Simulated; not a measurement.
# Charge state 0 of V_S-H in MgS (F-43m)

One charge state (0) of a complex in MgS (F-43m), run in a cell of 54 host atoms with 1 S taken out and 1 H put in.

Method: plane-wave PAW DFT, r2SCAN; relaxation and single points of a defect supercell.

## 1. The starting structure

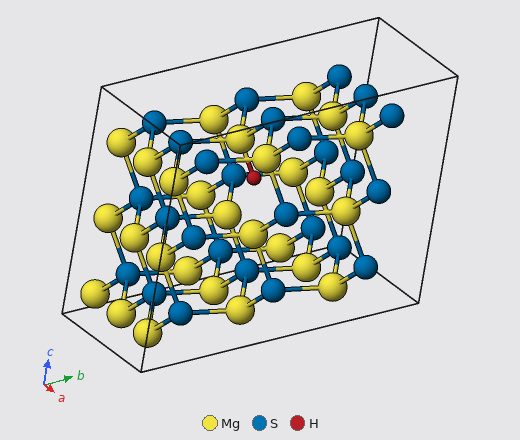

Start, viewed slightly off an axis; magnesium yellow, sulfur blue, hydrogen red.

The cell holds 54 atoms: 27 Mg, 26 S and 1 H. Its edges and angles: a = 12.014 Å, b = 12.014 Å, c = 12.014 Å, α = 60.0°, β = 60.0°, γ = 60.0°. It derives from MgS (space group F-43m). Nearest the centre at fractional (0.417, 0.417, 0.417): H54 at 0.75 Å, Mg44 at 2.45 Å, Mg32 at 2.45 Å, Mg28 at 2.45 Å, Mg27 at 2.45 Å, S43 at 4.00 Å, S31 at 4.00 Å, S29 at 4.00 Å.

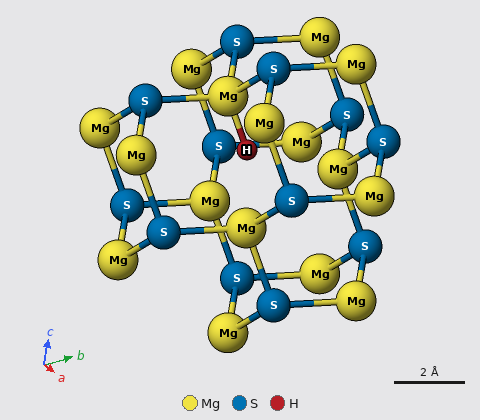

The atoms within 5 Å of the centre.

Screening for the image-charge correction: ε∞ = 4.14, ε0 = 6.73, computed on the host (DFPT, PBEsol, on the r2SCAN cell), and a cell off the functional's own equilibrium shifts the ionic part.

The cell's shortest repeat is 12.0 Å.

The run is spin-polarised, with the moment locked to 1 μB.

## 2. Relaxation, r2SCAN

Each atom starts 0.05 Å or so off its site in a random direction: a symmetric start keeps its symmetry, and would miss off-centre moves and Jahn–Teller distortions. Forces are taken at one point at (¼, ¼, ¼). The electron count is odd, so at least one spin is unpaired; this run locks the moment at 1 μB.

File q0_M1.relax/input.yaml:

```yaml
crystal:
  lattice:
    - [0.0, 8.49516063, 8.49516063]
    - [8.49516063, 0.0, 8.49516063]
    - [8.49516063, 8.49516063, 0.0]
  atoms:
    - { symbol: Mg, position: [0.0, 0.0, 0.0] }
    - { symbol: S, position: [0.08333333, 0.08333333, 0.08333333] }
    - { symbol: Mg, position: [0.0, 0.0, 0.33333333] }
    - { symbol: S, position: [0.08333333, 0.08333333, 0.41666667] }
    - { symbol: Mg, position: [0.0, 0.0, 0.66666667] }
    - { symbol: S, position: [0.08333333, 0.08333333, 0.75] }
    - { symbol: Mg, position: [0.0, 0.33333333, 0.0] }
    - { symbol: S, position: [0.08333333, 0.41666667, 0.08333333] }
    - { symbol: Mg, position: [0.0, 0.33333333, 0.33333333] }
    - { symbol: S, position: [0.08333333, 0.41666667, 0.41666667] }
    - { symbol: Mg, position: [0.0, 0.33333333, 0.66666667] }
    - { symbol: S, position: [0.08333333, 0.41666667, 0.75] }
    - { symbol: Mg, position: [0.0, 0.66666667, 0.0] }
    - { symbol: S, position: [0.08333333, 0.75, 0.08333333] }
    - { symbol: Mg, position: [0.0, 0.66666667, 0.33333333] }
    - { symbol: S, position: [0.08333333, 0.75, 0.41666667] }
    - { symbol: Mg, position: [0.0, 0.66666667, 0.66666667] }
    - { symbol: S, position: [0.08333333, 0.75, 0.75] }
    - { symbol: Mg, position: [0.33333333, 0.0, 0.0] }
    - { symbol: S, position: [0.41666667, 0.08333333, 0.08333333] }
    - { symbol: Mg, position: [0.33333333, 0.0, 0.33333333] }
    - { symbol: S, position: [0.41666667, 0.08333333, 0.41666667] }
    - { symbol: Mg, position: [0.33333333, 0.0, 0.66666667] }
    - { symbol: S, position: [0.41666667, 0.08333333, 0.75] }
    - { symbol: Mg, position: [0.33333333, 0.33333333, 0.0] }
    - { symbol: S, position: [0.41666667, 0.41666667, 0.08333333] }
    - { symbol: Mg, position: [0.33333333, 0.33333333, 0.33333333] }
    - { symbol: Mg, position: [0.33333333, 0.33333333, 0.66666667] }
    - { symbol: S, position: [0.41666667, 0.41666667, 0.75] }
    - { symbol: Mg, position: [0.33333333, 0.66666667, 0.0] }
    - { symbol: S, position: [0.41666667, 0.75, 0.08333333] }
    - { symbol: Mg, position: [0.33333333, 0.66666667, 0.33333333] }
    - { symbol: S, position: [0.41666667, 0.75, 0.41666667] }
    - { symbol: Mg, position: [0.33333333, 0.66666667, 0.66666667] }
    - { symbol: S, position: [0.41666667, 0.75, 0.75] }
    - { symbol: Mg, position: [0.66666667, 0.0, 0.0] }
    - { symbol: S, position: [0.75, 0.08333333, 0.08333333] }
    - { symbol: Mg, position: [0.66666667, 0.0, 0.33333333] }
    - { symbol: S, position: [0.75, 0.08333333, 0.41666667] }
    - { symbol: Mg, position: [0.66666667, 0.0, 0.66666667] }
    - { symbol: S, position: [0.75, 0.08333333, 0.75] }
    - { symbol: Mg, position: [0.66666667, 0.33333333, 0.0] }
    - { symbol: S, position: [0.75, 0.41666667, 0.08333333] }
    - { symbol: Mg, position: [0.66666667, 0.33333333, 0.33333333] }
    - { symbol: S, position: [0.75, 0.41666667, 0.41666667] }
    - { symbol: Mg, position: [0.66666667, 0.33333333, 0.66666667] }
    - { symbol: S, position: [0.75, 0.41666667, 0.75] }
    - { symbol: Mg, position: [0.66666667, 0.66666667, 0.0] }
    - { symbol: S, position: [0.75, 0.75, 0.08333333] }
    - { symbol: Mg, position: [0.66666667, 0.66666667, 0.33333333] }
    - { symbol: S, position: [0.75, 0.75, 0.41666667] }
    - { symbol: Mg, position: [0.66666667, 0.66666667, 0.66666667] }
    - { symbol: S, position: [0.75, 0.75, 0.75] }
    - { symbol: H, position: [0.391223, 0.391223, 0.492998] }
  host:
    repeats: [3, 3, 3]
    atoms:
      - { symbol: Mg, position: [0.0, 0.0, 0.0] }
      - { symbol: S, position: [0.25, 0.25, 0.25] }
basis:
  ecutwfc: 500
  xc_grid: 2
hamiltonian:
  xc: r2scan
  pseudopotentials: { kind: paw, paw: { folder: soft_1 } }
kpoints:
  mp_grid: { grid: [1, 1, 1], shift: [0.25, 0.25, 0.25] }
magnetization:
  spin_polarized: true
  initial_magnetization: 1
  spin_locking: { lock_magnetization: hard }
scf:
  occupations: { method: fixed }
  max_iter: 100
output:
  forces: true
  charged_corrections:
    epsilon: 4.14
    static_epsilon: 6.73
    defect_position: [0.416667, 0.416667, 0.416667]
relax:
  f_tol: 0.02
  max_steps: 80
  random_displacement: { amplitude: 0.05, seed: 5630 }
checkpoint:
  write: "../q0_M1.relax.run"
  compress: false
  write_wavefunctions: true
  write_every: 100000
```

Started as:

```console
> dft run input.yaml --threads 4 --pin off --max-ram 15073MiB --backend cpu --events-out ev --progress --plain --runs-dir out
```

Numbers of over 12 decimals in the logs are rounded to 6 here.

What it wrote:

```text
[... repeated set-up lines and file paths are left out, and long positions are rounded to six places ...]
Warning: This run holds its total moment fixed (magnetization.spin_locking.lock_magnetization: hard) and mixes its density by anderson or broyden (scf.mixing.algorithm, typed or taken by auto). [...]
Engine: dft, x86_64-unknown-linux-gnu
Pseudopotentials: kind: paw
Pseudopotential: Mg, paw, valence charge 10, recommended cutoff 500 eV (meta_gga), soft_1/Mg.paw
Pseudopotential: S, paw, valence charge 6, recommended cutoff 500 eV (meta_gga), soft_1/S.paw
Pseudopotential: H, paw, valence charge 1, recommended cutoff 500 eV (meta_gga), soft_1/H.paw
Functional definition: r2SCAN
  parameter k0 = 0.174
  parameter k1 = 0.065
  parameter a1 = 4.9479
  exchange = r2scan_x(k0 = k0, k1 = k1, a1 = a1)
  correlation = r2scan_c
Crystal: 54 atoms, lattice volume = 1226.153 Å³
Basis set: ecut = 500 eV, 30923 PW (Γ), exchange–correlation on 180×180×180 points (8 copies of the dense FFT grid, shifted against one another)
Bands: 268, of which v1, the nominal top of the filled ones, is band 214 counted from 1 (213 counted from 0)
Symmetry: 1 space group operations
k-points: 1
Non-local potential: Mg, projectors of the file, l = 0: 3, l = 1: 2, l = 2: 1
Non-local potential: S, projectors of the file, l = 0: 2, l = 1: 2, l = 2: 1
Non-local potential: H, projectors of the file, l = 0: 2, l = 1: 1
PAW form: soft (Blöchl's): semilocal exchange-correlation on the pseudo side does not see the compensation charge
PAW frozen core: Mg, regenerated for the run's functional (the file was generated under x = pbe(κ = 0.804, μ = 0.219515), c = pbe(β = 0.066725))
PAW frozen core: S, regenerated for the run's functional (the file was generated under x = pbe(κ = 0.804, μ = 0.219515), c = pbe(β = 0.066725))
PAW one-centre angular grid: Mg, 302 points (default); XC on 224 Gauss nodes
PAW one-centre angular grid: S, 302 points (default); XC on 160 Gauss nodes
PAW one-centre angular grid: H, 302 points (default); XC on 160 Gauss nodes
Initial density: superposition of atomic densities (chi_scale 0.1, normalization cell, long waves kept (reshape's long-wave potential 0.17 eV rms))
Starting moments: Σ|m| = 1 μB on 54 of 54 sites
Initial wavefunctions: pseudopotential atomic-orbital guess
Functional: x = r2scan, c = r2scan; τ floored in thin density (d = 2e-4 eV/Å³)
SCF iter   1: F=—  HF=-75659.998144 eV  |F-HF|=—  |Δ(HF+E_count)|=         —  Δρ=2.15e-2 (↑1.98e-2 ↓2.15e-2)  dr2=1.92e1  dr2_τ=1.01e-1  dr2_m=4.55e-2  M=1.000 μB ∫|m|=1.016 μB  β_m=1.20  ethr=3.10e-3  ⟨swp⟩=5.0  Hψ=1558  notcnv=0  defer=96
preconditioner: auto → Resta (q_TF=auto, 2.288 Å⁻¹)  ε∞=3.1  [insulator: Δε(μ)=0.817 eV  Ē_g=10.560 eV  n_scr=258 (ndim 8)  ℏωp=15.3 eV  f_vac=0.000  ε∞_Penn≈3.1]
spin=Collinear: Resta preconditioning applied to the charge; magnetization (m = ρ↑ − ρ↓) channel mixes plain (no charge-response kernel on spin).
SCF iter   2: F=—  HF=-75660.307549 eV  |F-HF|=—  |Δ(HF+E_count)|=   3.09e-1  Δρ=1.46e-2 (↑1.46e-2 ↓1.42e-2)  dr2=1.01e1  dr2_τ=3.19e-2  dr2_m=1.89e-3  M=1.000 μB ∫|m|=1.101 μB  β_m=1.20  ethr=3.10e-3  ⟨swp⟩=3.0  Hψ=751  notcnv=0  defer=97  κ⁻¹=1.0e0(r=1)
SCF iter   3: F=—  HF=-75661.575998 eV  |F-HF|=—  |Δ(HF+E_count)|=    1.27e0  Δρ=3.93e-3 (↑3.93e-3 ↓3.79e-3)  dr2=6.45e-1  dr2_τ=1.67e-2  dr2_m=9.63e-3  M=1.000 μB ∫|m|=1.139 μB  β_m=1.20  ethr=2.35e-3  ⟨swp⟩=3.5  Hψ=931  notcnv=0  defer=103  κ⁻¹=2.5e-2(r=2)
SCF iter   4: F=—  HF=-75661.969301 eV  |F-HF|=—  |Δ(HF+E_count)|=   3.93e-1  Δρ=2.74e-3 (↑2.53e-3 ↓2.74e-3)  dr2=2.66e-1  dr2_τ=1.80e-3  dr2_m=1.44e-3  M=1.000 μB ∫|m|=1.104 μB  β_m=1.20  ethr=1.51e-4  ⟨swp⟩=3.0  Hψ=680  notcnv=0  defer=105  κ⁻¹=8.0e-3(r=3)
SCF iter   5: F=—  HF=-75662.014144 eV  |F-HF|=—  |Δ(HF+E_count)|=   4.48e-2  Δρ=9.08e-4 (↑9.08e-4 ↓8.89e-4)  dr2=3.54e-2  dr2_τ=2.13e-4  dr2_m=1.55e-3  M=1.000 μB ∫|m|=1.096 μB  β_m=1.20  ethr=6.23e-5  ⟨swp⟩=3.5  Hψ=833  notcnv=0  defer=105  κ⁻¹=3.2e-3(r=4)
SCF iter   6: F=—  HF=-75662.033271 eV  |F-HF|=—  |Δ(HF+E_count)|=   1.91e-2  Δρ=3.88e-4 (↑3.88e-4 ↓3.80e-4)  dr2=6.48e-3  dr2_τ=5.03e-5  dr2_m=6.98e-5  M=1.000 μB ∫|m|=1.096 μB  β_m=1.20  ethr=8.28e-6  ⟨swp⟩=3.5  Hψ=614  notcnv=0  defer=105  κ⁻¹=4.4e-4(r=5)
SCF iter   7: F=—  HF=-75662.036816 eV  |F-HF|=—  |Δ(HF+E_count)|=   3.55e-3  Δρ=2.48e-4 (↑2.48e-4 ↓2.44e-4)  dr2=2.50e-3  dr2_τ=2.20e-5  dr2_m=9.73e-6  M=1.000 μB ∫|m|=1.096 μB  β_m=1.20  ethr=1.52e-6  ⟨swp⟩=3.0  Hψ=760  notcnv=0  defer=105  κ⁻¹=9.0e-5(r=6)
SCF iter   8: F=—  HF=-75662.039053 eV  |F-HF|=—  |Δ(HF+E_count)|=   2.24e-3  Δρ=9.37e-5 (↑9.24e-5 ↓9.37e-5)  dr2=4.08e-4  dr2_τ=3.08e-6  dr2_m=2.64e-6  M=1.000 μB ∫|m|=1.094 μB  β_m=1.20  ethr=5.86e-7  ⟨swp⟩=3.0  Hψ=955  notcnv=0  defer=105  κ⁻¹=1.2e-5(r=7)
SCF iter   9: F=—  HF=-75662.039270 eV  |F-HF|=—  |Δ(HF+E_count)|=   2.16e-4  Δρ=5.07e-5 (↑5.07e-5 ↓5.03e-5)  dr2=1.10e-4  dr2_τ=9.23e-7  dr2_m=9.89e-7  M=1.000 μB ∫|m|=1.094 μB  β_m=1.20  ethr=9.55e-8  ⟨swp⟩=2.5  Hψ=606  notcnv=0  defer=105  κ⁻¹=6.7e-6(r=8)
SCF iter  10: F=—  HF=-75662.039364 eV  |F-HF|=—  |Δ(HF+E_count)|=   9.43e-5  Δρ=2.16e-5 (↑2.16e-5 ↓2.03e-5)  dr2=3.27e-5  dr2_τ=1.14e-7  dr2_m=2.21e-7  M=1.000 μB ∫|m|=1.094 μB  β_m=1.20  ethr=2.58e-8  ⟨swp⟩=2.5  Hψ=604  notcnv=0  defer=105  κ⁻¹=7.4e-7(r=8)
SCF iter  11: F=—  HF=-75662.039370 eV  |F-HF|=—  |Δ(HF+E_count)|=   6.04e-6  Δρ=1.41e-5 (↑1.39e-5 ↓1.41e-5)  dr2=1.49e-5  dr2_τ=5.50e-8  dr2_m=6.29e-8  M=1.000 μB ∫|m|=1.094 μB  β_m=1.20  ethr=2.34e-9  ⟨swp⟩=4.5  Hψ=1555  notcnv=0  κ⁻¹=1.2e-5(r=8)
SCF iter  12: F=—  HF=-75662.039375 eV  |F-HF|=—  |Δ(HF+E_count)|=   4.74e-6  Δρ=6.21e-6 (↑6.21e-6 ↓5.92e-6)  dr2=1.83e-6  dr2_τ=8.34e-9  dr2_m=1.36e-7  M=1.000 μB ∫|m|=1.094 μB  β_m=1.20  ethr=2.34e-9  ⟨swp⟩=4.5  Hψ=1476  notcnv=0  κ⁻¹=6.0e-6(r=8)
SCF iter  13: F=-75662.039376 eV  HF=-75662.039376 eV  |F-HF|=1.15e-7  |Δ(HF+E_count)|=   8.32e-7  Δρ=3.86e-6 (↑3.86e-6 ↓3.44e-6)  dr2=7.75e-7  dr2_τ=4.59e-9  dr2_m=1.62e-8  M=1.000 μB ∫|m|=1.094 μB  ethr=4.28e-10  ⟨swp⟩=3.5  Hψ=1131  notcnv=0
SCF 1 converged in 13 iterations: F = -75662.039376 eV  dr2 = 7.75e-7
  greatest PAW one-centre occupation: 1.000 electrons in one spin orbital (limit 2), on the Mg atom at site 27 (counted from 0), in its partial waves of l = 0
relax step   1: F+E_penalty+E_count = -75662.03937567 eV  Δ(F+E_penalty+E_count) = +0.000e0 eV  max|allowed force component| = 6.618e-1 eV/Å  Δτ_max = 0.0000 Å  (13 SCF iters, dr2 threshold 1.00e-5 eV, accepted)
[... the SCF cycles and remarks between the steps are left out from here to the last step ...]
[...]
relax step   9: F+E_penalty+E_count = -75662.97925198 eV  Δ(F+E_penalty+E_count) = -3.249e-3 eV  max|allowed force component| = 1.260e-1 eV/Å  Δτ_max = 0.1574 Å  (9 SCF iters, dr2 threshold 8.11e-6 eV, accepted)
relax step  10: F+E_penalty+E_count = -75662.99024496 eV  Δ(F+E_penalty+E_count) = -1.099e-2 eV  max|allowed force component| = 3.266e-2 eV/Å  Δτ_max = 0.0730 Å  (7 SCF iters, dr2 threshold 1.01e-5 eV, accepted)
relax step  11: F+E_penalty+E_count = -75662.99128480 eV  Δ(F+E_penalty+E_count) = -1.040e-3 eV  max|allowed force component| = 3.052e-2 eV/Å  Δτ_max = 0.0302 Å  (9 SCF iters, accepted)
SCF iter   1: F=—  HF=-75662.990527 eV  |F-HF|=—  |Δ(HF+E_count)|=         —  Δρ=1.81e-4 (↑1.81e-4 ↓1.55e-4)  dr2=1.02e-3  dr2_τ=2.81e-4  dr2_m=1.03e-5  M=1.000 μB ∫|m|=1.088 μB  β_m=1.20  ethr=2.19e-6  ⟨swp⟩=5.0  Hψ=1112  notcnv=0  defer=105
SCF iter   2: F=—  HF=-75662.990947 eV  |F-HF|=—  |Δ(HF+E_count)|=   4.21e-4  Δρ=1.27e-4 (↑1.27e-4 ↓1.24e-4)  dr2=5.95e-4  dr2_τ=3.77e-6  dr2_m=4.22e-7  M=1.000 μB ∫|m|=1.088 μB  β_m=1.20  ethr=2.39e-7  ⟨swp⟩=2.0  Hψ=1003  notcnv=0  defer=105  κ⁻¹=1.0e0(r=1)
SCF iter   3: F=—  HF=-75662.990937 eV  |F-HF|=—  |Δ(HF+E_count)|=   1.09e-5  Δρ=5.65e-5 (↑5.37e-5 ↓5.65e-5)  dr2=1.30e-4  dr2_τ=6.75e-7  dr2_m=2.95e-7  M=1.000 μB ∫|m|=1.088 μB  β_m=1.20  ethr=1.39e-7  ⟨swp⟩=2.0  Hψ=730  notcnv=0  defer=100  κ⁻¹=3.3e-1(r=2)
SCF iter   4: F=—  HF=-75662.990968 eV  |F-HF|=—  |Δ(HF+E_count)|=   3.18e-5  Δρ=1.37e-5 (↑1.02e-5 ↓1.37e-5)  dr2=1.18e-5  dr2_τ=3.61e-8  dr2_m=1.31e-7  M=1.000 μB ∫|m|=1.088 μB  β_m=1.20  ethr=3.04e-8  ⟨swp⟩=2.0  Hψ=863  notcnv=0  defer=95  κ⁻¹=1.1e-2(r=3)
SCF iter   5: F=—  HF=-75662.991508 eV  |F-HF|=—  |Δ(HF+E_count)|=   5.39e-4  Δρ=7.35e-6 (↑7.35e-6 ↓6.05e-6)  dr2=2.10e-6  dr2_τ=1.34e-8  dr2_m=5.32e-8  M=1.000 μB ∫|m|=1.088 μB  β_m=1.20  ethr=2.76e-9  ⟨swp⟩=2.5  Hψ=709  notcnv=0  defer=95  κ⁻¹=2.6e-3(r=4)
SCF iter   6: F=—  HF=-75662.991508 eV  |F-HF|=—  |Δ(HF+E_count)|=   5.33e-7  Δρ=3.72e-6 (↑3.31e-6 ↓3.72e-6)  dr2=5.32e-7  dr2_τ=3.48e-9  dr2_m=1.46e-8  M=1.000 μB ∫|m|=1.088 μB  β_m=1.20  ethr=4.92e-10  ⟨swp⟩=3.0  Hψ=918  notcnv=0  defer=95  κ⁻¹=8.6e-4(r=5)
SCF iter   7: F=—  HF=-75662.991509 eV  |F-HF|=—  |Δ(HF+E_count)|=   3.24e-7  Δρ=1.56e-6 (↑1.56e-6 ↓1.53e-6)  dr2=1.18e-7  dr2_τ=5.86e-10  dr2_m=7.66e-10  M=1.000 μB ∫|m|=1.088 μB  β_m=1.20  ethr=1.25e-10  ⟨swp⟩=2.5  Hψ=841  notcnv=0  defer=95  κ⁻¹=7.8e-5(r=6)
SCF iter   8: F=-75662.991509 eV  HF=-75662.991509 eV  |F-HF|=1.17e-8  |Δ(HF+E_count)|=   9.41e-8  Δρ=7.83e-7 (↑7.83e-7 ↓7.00e-7)  dr2=2.21e-8  dr2_τ=1.03e-10  dr2_m=3.10e-10  M=1.000 μB ∫|m|=1.088 μB  ethr=2.34e-11  ⟨swp⟩=4.0  Hψ=1515  notcnv=0
SCF 12 converged in 8 iterations: F = -75662.991509 eV  dr2 = 2.21e-8
relax step  12: F+E_penalty+E_count = -75662.99150871 eV  Δ(F+E_penalty+E_count) = -2.239e-4 eV  max|allowed force component| = 6.790e-3 eV/Å  Δτ_max = 0.0185 Å  (8 SCF iters, accepted)
NSCF: frozen V_eff on 1 k-points
the band table was solved once a step of the walk had ended and its energy, with any forces and stress, was formed, with the checks that follow a solve (2574 applications of the Hamiltonian). They found nothing against the state; [...]
iter 1 solved again at ethr=5.20e-12 eV; its pass at ethr=3.10e-3 eV (dr2=2.22e-8 eV) is discarded
SCF iter   1: F=—  HF=-75662.991509 eV  |F-HF|=—  |Δ(HF+E_count)|=         —  Δρ=7.83e-7 (↑7.83e-7 ↓7.00e-7)  dr2=2.21e-8  dr2_τ=1.03e-10  dr2_m=3.10e-10  M=1.000 μB ∫|m|=1.088 μB  β_m=1.20  ethr=5.20e-12  ⟨swp⟩=1.0  Hψ=1494  notcnv=0
SCF iter   2: F=-75662.991509 eV  HF=-75662.991509 eV  |F-HF|=8.03e-9  |Δ(HF+E_count)|=   6.98e-9  Δρ=5.46e-7 (↑5.31e-7 ↓5.46e-7)  dr2=1.19e-8  dr2_τ=4.78e-11  dr2_m=1.55e-11  M=1.000 μB ∫|m|=1.088 μB  ethr=5.18e-12  ⟨swp⟩=3.0  Hψ=973  notcnv=0
SCF 13 converged in 2 iterations: F = -75662.991509 eV  dr2 = 1.19e-8
NSCF: frozen V_eff on 1 k-points
the band table was solved once a step of the walk had ended and its energy, with any forces and stress, was formed, with the checks that follow a solve (1799 applications of the Hamiltonian). They found nothing against the state; [...]
SCF converged after 2 iterations
Stability not checked: this state was not tested for a lower state beside it, because the mixer in use, unlike msr1, does not test its closes by its own steps (another_mixer; see scf.mixing.algorithm and scf.lower_state_search)
Magnetization: 1.0000 μB (214.0000 up, 213.0000 down)
Absolute magnetization: 1.0837 μB (∫|ρ↑−ρ↓|, with the PAW one-centre terms)
Spin contamination: 0.0043 ħ² per cell (⟨S²⟩ above its minimum at these occupations)
Per-site moments (μB) at R_I (Å): [(0.000143231, 1.010668), (8.265810644940689e-5, 1.011413), (0.0017432, 1.010769), [... 51 left out ...]
Free energy (F): -75662.991509 eV
Harris-Foulkes:  -75662.991509 eV  (|F-HF|=8.03e-9)
Internal energy: -75662.991509 eV  (E = F + TS)
E sigma→0 (E₀):  -75662.991509 eV
Fermi energy:    5.310879 (↑ 5.310879, ↓ 2.667290) eV
--- Per-component energies (eV) ---
  E_band       = -10518.834633
  E_kinetic    = 4677.204093
  E_local      = -53670.624270  (includes V_loc(G=0)·N_el)
  E_nonlocal   = 6157.459601
  E_hartree    = 18670.952211
  E_xc         = -2894.180706
  E_vxc        = -3335.917079  (∫ρ·V_xc dr)
  E_paw        = -24277.841979  (= ΣΔE_a)
  E_vpaw       = -1863.158144  (= ΣTr[D̂ρ^β])
  E_aug_tail   = -0.000630  (compensation charges beyond the density's cutoff)
  E_vtau       = 174.297316  (kinetic-family band-sum trace: ∫τ·v_τ [+ j·A + Jᵃ·Aᵃ] dr)
  E_ewald      = -24322.398277
  E_core_change = -3.561552  (= ΣΔE_core)
  E_smearing   = -0.000000  (= −TS)
  E_closure    = 0.000000  (closes the sum)
  Σ components = -75662.991509   (vs F -75662.991509, Δ=0.00e0)
--- Forces (eV/Å), atoms counted from 1 ---
  atom   1  Mg    -0.00008714     0.00026014    -0.00010314
  atom   2  S     -0.00025450    -0.00051821    -0.00080199
  [... 23 atoms left out ...]
  atom  26  S      0.00277717    -0.00083908     0.00002586
  atom  27  Mg    -0.00415812    -0.00063498    -0.00405823
  atom  28  Mg    -0.00136478     0.00316884    -0.00192834
  atom  29  S     -0.00259575    -0.00140332    -0.00081724
  [... 1 atom left out ...]
  atom  31  S     -0.00086418     0.00526471    -0.00714754
  atom  32  Mg     0.00084735     0.00131591     0.00284674
  [... 6 atoms left out ...]
  atom  39  S     -0.00146540    -0.00132964    -0.00097800
  [... 3 atoms left out ...]
  atom  43  S     -0.00136561     0.00043412    -0.00068385
  atom  44  Mg     0.00093572     0.00214695     0.00189134
  [... 9 atoms left out ...]
  atom  54  H     -0.00112153    -0.00249624    -0.00121750
  max |Σ_I F_I| component: 2.07e-2 eV/Å
--- Band table (eV) ---
  k-point 0 ↑: bands = ["-74.1690", "-74.0716", "-73.9937", "-73.9921", [... 260 left out ...] "10.9406", "10.9443", "10.9880", "11.0678"]
  k-point 0 ↓: bands = ["-74.1496", "-74.0490", "-73.9932", "-73.9913", [... 260 left out ...] "10.9558", "10.9761", "11.0186", "11.0839"]
--- Relaxed structure (12 steps of the walk, 12 accepted, 0 SCFs on fresh bases) ---
  F+E_penalty+E_count = -75662.99150871 eV   max|allowed force component| = 6.790e-3 eV/Å
  atoms:
    - { symbol: Mg, position: [0.001023, -0.001959, -0.000427] }
    - { symbol: S, position: [0.085253, 0.081186, 0.082449] }
    [... 23 atoms left out ...]
    - { symbol: S, position: [0.420179, 0.416191, 0.078234] }
    - { symbol: Mg, position: [0.353664, 0.325491, 0.326672] }
    - { symbol: Mg, position: [0.328258, 0.354059, 0.659519] }
    - { symbol: S, position: [0.418433, 0.418989, 0.752433] }
    [... 1 atom left out ...]
    - { symbol: S, position: [0.413562, 0.743012, 0.098005] }
    - { symbol: Mg, position: [0.328374, 0.658474, 0.354829] }
    [... 6 atoms left out ...]
    - { symbol: S, position: [0.751766, 0.077046, 0.417707] }
    [... 3 atoms left out ...]
    - { symbol: S, position: [0.751739, 0.416398, 0.078270] }
    - { symbol: Mg, position: [0.658636, 0.325561, 0.326800] }
    [... 9 atoms left out ...]
    - { symbol: H, position: [0.361135, 0.480416, 0.481419] }
```

It took 16 min on 4 threads of Intel Xeon Platinum 8259CL at 2.50GHz (Skylake/Cascade Lake), shared host; peak memory 5 GiB; 60 min of CPU time.

(Part 1 of 2 ends here.)

[Logs are printed without paths, hosts, clocks, repeated set-up lines and the standing remarks that a program may print on its own settings, such as how far it seeks lower states.]

[Hosts, paths, dates, database ids (printed as entryN), source tags and the programs' standing remarks are cut or masked in the printed files.]

[A defect's name tells the site on which it was built; relaxed atoms can leave that site.]

[For some hosts the program warned that the k-mesh of the response run may be too coarse for force constants and the static dielectric constant; such warnings are not shown here.]
